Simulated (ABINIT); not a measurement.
# AlAs (F-43m): G0W0 in ABINIT against the bands in the self-energy

How does the gap of AlAs (F-43m) converge in the bands in the self-energy?

Main program and level: ABINIT 10.8.3; LDA and many-body steps on it, plane waves.

### 1. Starting point

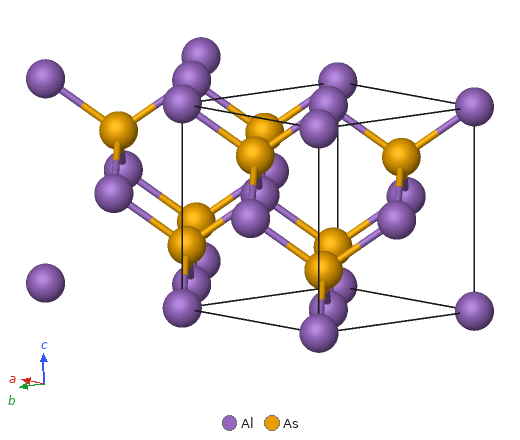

The starting structure, seen from a free direction (aluminium purple, arsenic orange). 2×1×1 cells are drawn. This picture shows the conventional cell, with its axes. Bonds to atoms that aren't drawn are left out. Some periodic images of atoms are drawn too.

As a file:

```cif
data_structure
_symmetry_space_group_name_H-M 'F-43m'
_symmetry_Int_Tables_number 216
_cell_length_a 5.6608
_cell_length_b 5.6608
_cell_length_c 5.6608
_cell_angle_alpha 90.000
_cell_angle_beta 90.000
_cell_angle_gamma 90.000
_cell_volume 181.40
loop_
_atom_site_label
_atom_site_type_symbol
_atom_site_symmetry_multiplicity
_atom_site_Wyckoff_symbol
_atom_site_fract_x
_atom_site_fract_y
_atom_site_fract_z
_atom_site_occupancy
Al1 Al 4 a 0.00000 0.00000 0.00000 1
As1 As 4 d 0.25000 0.25000 0.75000 1
```

The cell and positions come from the Crystallography Open Database and are kept as given unless a step says otherwise.

### 2. Screening, 4×4×4 mesh, 82 bands, screening to 176.9 eV

This step: ABINIT 10.8.3; RPA screening on LDA, plane waves, norm-conserving pseudopotentials.

The RPA dielectric matrix is built and inverted for each q.

The input, run.abi:

```
acell 3*1.0 Angstrom
rprim 
  0.000000000000 2.830400000000 2.830400000000
  2.830400000000 0.000000000000 2.830400000000
  2.830400000000 2.830400000000 -0.000000000000
ntypat 2
znucl 13 33
natom 2
typat 1 2
xred 
  0.000000000000 0.000000000000 0.000000000000
  0.250000000000 0.250000000000 0.250000000000
pp_dirpath "pseudos"
pseudos "Al.upf, As.upf"
ecut 34
ngkpt 4 4 4
nshiftk 1
shiftk 0 0 0
kptopt 1
chksymbreak 0
istwfk *1
occopt 1
irdwfk 1
optdriver 3
nband 82
ecuteps 6.5
inclvkb 2
awtr 1
symchi 1
indata_prefix "in"
outdata_prefix "out"
tmpdata_prefix "tmp"
```

Launch:

```sh
$ OMP_NUM_THREADS=1 mpirun -n 4 abinit run.abi > log
```

Output:

```text
.Version 10.8.3 of ABINIT. v10.8.2 released Aug 2026.

 Symmetries : space group F-4 3 m (#216); Bravais cF (face-center cubic)
[... echo of the input left out ...]
== DATASET  1 ==================================================================
-   mpi_nproc: 4, omp_nthreads: 1 (-1 if OMP is not activated)

--- !DatasetInfo
iteration_state: {dtset: 1, }
dimensions: {natom: 2, nkpt: 8, mband: 82, nsppol: 1, nspinor: 1, nspden: 1, mpw: 2914, }
cutoff_energies: {ecut:  34.0, pawecutdg:  -1.0, }
electrons: {nelect:   1.80000000E+01, charge:   0.00000000E+00, occopt:   1.00000000E+00, tsmear:   1.00000000E-02, }

 SCREENING: Calculation of the susceptibility and dielectric matrices

 Based on a program developped by R.W. Godby, V. Olevano, G. Onida, and L. Reining.
 Incorporated in ABINIT by V. Olevano, G.-M. Rignanese, and M. Torrent.
.Using double precision arithmetic ; gwpc =  8

[... cell and pseudopotentials left out ...]
--------------------------------------------------------------------------------

 ==== K-mesh for the wavefunctions ====
 Number of points in the irreducible wedge :     8
[... list of points left out ...]
 Together with 24 symmetry operations and time-reversal symmetry
 yields    64 points in the full Brillouin Zone.

 ==== Q-mesh for the screening function ====
 Number of points in the irreducible wedge :     8
[... list of points left out ...]
 Together with 24 symmetry operations and time-reversal symmetry
 yields    64 points in the full Brillouin Zone.

 setmesh: FFT mesh size selected  =    30x   30x   30
          total number of points  =        27000

 vcoul_init : cutoff-mode = AUXILIARY_FUNCTION
 q-points for optical limit:   1
     1)      0.000010    0.000020    0.000030

- screening: taking advantage of time-reversal symmetry
- Maximum band index for partially occupied states nbvw = 9
- Remaining bands to be divided among processors   nbcw = 73
- Number of bands treated by each node ~18

 Number of electrons calculated from density =   18.0000; Expected =   18.0000
 average of density, n =  0.058817
 r_s =    1.5952
 omega_plasma =   23.3941 [eV]

 calculating chi0 at frequencies [eV] :
  1    0.000000E+00    0.000000E+00
  2    0.000000E+00    2.339413E+01

--------------------------------------------------------------------------------
  q-point number  1        q = ( 0.000000, 0.000000, 0.000000) [r.l.u.]
--------------------------------------------------------------------------------
[... chi0 elements left out ...]
 For q-point:  0.000010 0.000020 0.000030
  dielectric constant =  15.8101
  dielectric constant without local fields =  17.6877

  Average fulfillment of the sum rule on Im[epsilon] for q-point    1 :     56.45  [%]
[... wings left out ...]
  q-point number  2        q = ( 0.250000, 0.000000, 0.000000) [r.l.u.]
--------------------------------------------------------------------------------
[... chi0 elements left out ...]
  Average fulfillment of the sum rule on Im[epsilon] for q-point    2 :     66.13  [%]

 [... 6 further q-points ...]
```

Run time: 21 s. Hardware: 4 MPI ranks of Arm Neoverse V1, shared host; peak memory 0.7 GiB; 83 s of CPU time.

This step gave:

```
ε∞ with local fields, on this mesh, along the program's q direction : 15.81
the same without local fields                                       : 17.69
plasma frequency                                                    : 23.39 eV
plane waves in the screening matrix                                 : 259
```

Local fields lower ε∞ by 11 %. On a Γ-centred mesh this coarse the value itself is usually too large, while a short band sum pulls it down.

### 3. 17 bands

This step: G0W0 on LDA, plane waves, norm-conserving pseudopotentials.

run.abi: that of step 2 with these lines changed.

```diff
@@ -23,8 +23,17 @@
 irdwfk 1
-optdriver 3
-nband 82
+optdriver 4
+nband 17
+gwcalctyp 0
+ecutsigx 34
+symsigma 1
+nkptgw 2
+kptgw 
+  0.0000000000 0.0000000000 0.0000000000
+  0.5000000000 0.5000000000 0.0000000000
+bdgw 
+  7 13
+  8 11
 ecuteps 6.5
-inclvkb 2
-awtr 1
-symchi 1
+irdscr 1
+ppmodel 1
 indata_prefix "in"
```

Output:

```text
.Version 10.8.3 of ABINIT. v10.8.2 released Aug 2026.

 Symmetries : space group F-4 3 m (#216); Bravais cF (face-center cubic)
[... echo of the input left out ...]
== DATASET  1 ==================================================================
-   mpi_nproc: 4, omp_nthreads: 1 (-1 if OMP is not activated)

--- !DatasetInfo
iteration_state: {dtset: 1, }
dimensions: {natom: 2, nkpt: 8, mband: 17, nsppol: 1, nspinor: 1, nspden: 1, mpw: 2914, }
cutoff_energies: {ecut:  34.0, pawecutdg:  -1.0, }
electrons: {nelect:   1.80000000E+01, charge:   0.00000000E+00, occopt:   1.00000000E+00, tsmear:   1.00000000E-02, }

 SIGMA: Calculation of the GW corrections

 Based on a program developped by R.W. Godby, V. Olevano, G. Onida, and L. Reining.
 Incorporated in ABINIT by V. Olevano, G.-M. Rignanese, and M. Torrent.
.Using double precision arithmetic ; gwpc =  8

[... cell and pseudopotentials left out ...]
--------------------------------------------------------------------------------

 ==== K-mesh for the wavefunctions ====
 Number of points in the irreducible wedge :     8
[... list of points left out ...]
 Together with 24 symmetry operations and time-reversal symmetry
 yields    64 points in the full Brillouin Zone.

 ==== Q-mesh for screening function ====
 Number of points in the irreducible wedge :     8
[... list of points left out ...]
 Together with 24 symmetry operations and time-reversal symmetry
 yields    64 points in the full Brillouin Zone.

 vcoul_init : cutoff-mode = AUXILIARY_FUNCTION
 q-points for optical limit:   1
     1)      0.000010    0.000020    0.000030
 setmesh: FFT mesh size selected  =    40x   40x   40
          total number of points  =        64000

 Number of electrons calculated from density =   18.0000; Expected =   18.0000
 average of density, n =  0.058817
 r_s =    1.5952
 omega_plasma =   23.3941 [eV]

 === KS Band Gaps ===
  >>>> For spin  1
   Minimum direct gap =   1.8347 [eV], located at k-point      :   0.0000  0.0000  0.0000
   Fundamental gap    =   1.3509 [eV], Top of valence bands at :   0.0000  0.0000  0.0000
                                       Bottom of conduction at :   0.5000  0.5000  0.0000
 SIGMA fundamental parameters:
 PLASMON POLE MODEL  1
 number of plane-waves for SigmaX                 2891
 number of plane-waves for SigmaC and W            259
 number of plane-waves for wavefunctions          2891
 number of bands                                    17
 number of independent spin polarizations            1
 number of spinorial components                      1
 number of k-points in IBZ                           8
 number of q-points in IBZ                           8
 number of symmetry operations                      24
 number of k-points in BZ                           64
 number of q-points in BZ                           64
 number of frequencies for dSigma/dE                 9
 frequency step for dSigma/dE [eV]                0.25
 number of omega for Sigma on real axis              0
 max omega for Sigma on real axis  [eV]           0.00
 zcut for avoiding poles [eV]                     0.10

 EPSILON^-1 parameters (SCR file):
 dimension of the eps^-1 matrix on file            259
 dimension of the eps^-1 matrix used               259
 number of plane-waves for wavefunctions          2891
 number of bands                                    82
 number of q-points in IBZ                           8
 number of frequencies                               2
 number of real frequencies                          1
 number of imag frequencies                          1

 matrix elements of self-energy operator (all in [eV])

 Perturbative Calculation

--- !SelfEnergy_ee
iteration_state: {dtset: 1, }
kpoint     : [   0.000,    0.000,    0.000, ]
spin       : 1
KS_gap     :    1.835
QP_gap     :    2.782
Delta_QP_KS:    0.947
data: !SigmaeeData |
     Band     E0 <VxcDFT>   SigX SigC(E0)      Z dSigC/dE  Sig(E)    E-E0       E
        7   3.709 -12.770 -15.317   2.843   0.797  -0.254 -12.534   0.236   3.945
        8   3.709 -12.770 -15.317   2.843   0.797  -0.254 -12.534   0.236   3.945
        9   3.709 -12.770 -15.317   2.843   0.797  -0.254 -12.534   0.236   3.945
       10   5.544 -11.842  -7.656  -2.715   0.804  -0.243 -10.659   1.184   6.727
       11   7.973  -9.499  -4.835  -3.073   0.802  -0.247  -8.223   1.276   9.248
       12   7.973  -9.499  -4.835  -3.073   0.802  -0.247  -8.223   1.276   9.248
       13   7.973  -9.499  -4.835  -3.073   0.802  -0.247  -8.223   1.276   9.248

--- !SelfEnergy_ee
iteration_state: {dtset: 1, }
kpoint     : [   0.500,    0.500,    0.000, ]
spin       : 1
KS_gap     :    3.523
QP_gap     :    4.492
Delta_QP_KS:    0.969
data: !SigmaeeData |
     Band     E0 <VxcDFT>   SigX SigC(E0)      Z dSigC/dE  Sig(E)    E-E0       E
        8   1.536 -11.442 -14.619   3.090   0.780  -0.282 -11.510  -0.068   1.468
        9   1.536 -11.442 -14.619   3.090   0.780  -0.282 -11.510  -0.068   1.468
       10   5.060  -8.534  -4.576  -2.849   0.813  -0.230  -7.633   0.901   5.961
       11   5.922  -9.156  -5.076  -2.743   0.811  -0.232  -8.071   1.085   7.007

== END DATASET(S) ==============================================================
================================================================================

 -outvars: echo values of variables after computation  --------
           etotal      0.0000000000E+00
            nband          17
             nkpt           8
          spgroup         216
 [... the other variables as echoed above ...]

 Calculation completed.
```

Wall time 4.6 s (4 MPI ranks); peak memory 0.59 GiB; 18 s of CPU time.

Numbers from this step:

* G0W0 gap on the points computed: 2.016 eV
* starting gap on the mesh: 1.351 eV
* k of the valence top: 0, 0, 0
* k of the conduction bottom: 0.5, 0.5, 0
* Z at the valence top: 0.797
* Z at the conduction bottom: 0.813
* least direct G0W0 gap on the computed points: 2.782 eV

[end of part 1 of 2]

[Paths, hosts, dates, memory and timing lines, banners, echoed tables and standing remarks are left out of the program output.]

[Logs are printed without paths, hosts, clocks, repeated set-up lines and the standing remarks that a program may print on its own settings, such as how far it seeks lower states.]

[Runs of the session that timed out or met a known fault of the program may be left out.]

[Hosts, paths, dates, database ids (printed as entryN), source tags and the programs' standing remarks are cut or masked in the printed files.]

[G0W0 gaps are taken among the corrected bands and points alone; a level outside them can change the order at an edge.]

[Where the unnamed code stands beside ABINIT at settings called matched, ABINIT's density can come from a denser mesh and the files from another edition; pairs whose starting gaps differed by over 0.03 eV were left out, so agreement reads better than it is.]
